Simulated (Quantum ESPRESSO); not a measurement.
# SrCl₂: infrared and Raman lines

SrCl₂, cubic, space group Fm3̄m (No. 225); a = 6.787 Å. Zone-centre modes computed with LDA in Quantum ESPRESSO (a plane-wave cutoff of 762 eV and 6 × 6 × 6 k-points), at the computed lattice constants. Each line is drawn with a width of 12 cm⁻¹, chosen for the plot; the lines are those of transverse modes, and the longitudinal ones of polar modes lie higher.

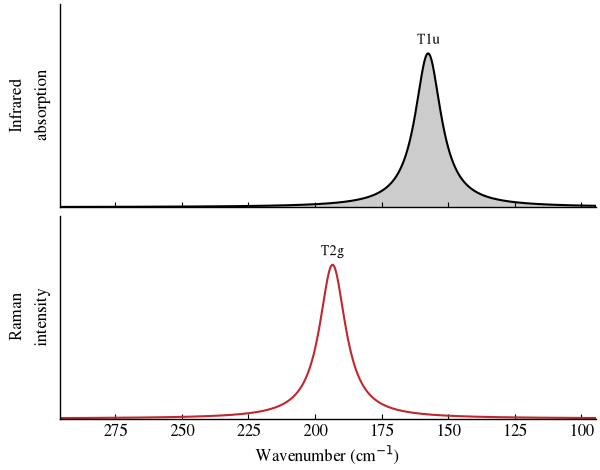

Of the 9 modes at the zone centre three are acoustic. The other 6 lie at two frequencies. Only the T1u mode at 157.5 cm⁻¹ shows in the infrared spectrum. Only the T2g mode at 193.4 cm⁻¹ shows in the Raman spectrum. The crystal has a centre of inversion, so no mode shows in both spectra.

Wall times in the study that this comes from, which may hold more runs than are used here (LDA, SrCl2, 3 atoms, k-mesh 6×6×6, cutoff 56 Ry), on shared hosts:

| program | run | hardware | wall time |
| --- | --- | --- | --- |
| Quantum ESPRESSO's pw.x | SCF | 4 MPI ranks of Arm Neoverse V2 | 5.5 s |
| Quantum ESPRESSO's ph.x | phonons by linear response | 4 MPI ranks of Arm Neoverse V2 | 5.2 min |
| Quantum ESPRESSO's dynmat.x | zone-centre modes, IR and Raman | 1 thread of Arm Neoverse V2 | 0.47 s |

Each time is that of one step. Some steps read the files of earlier runs, which need not all be listed here.

[This study's Quantum ESPRESSO runs used a patched development version (8.0dev).]
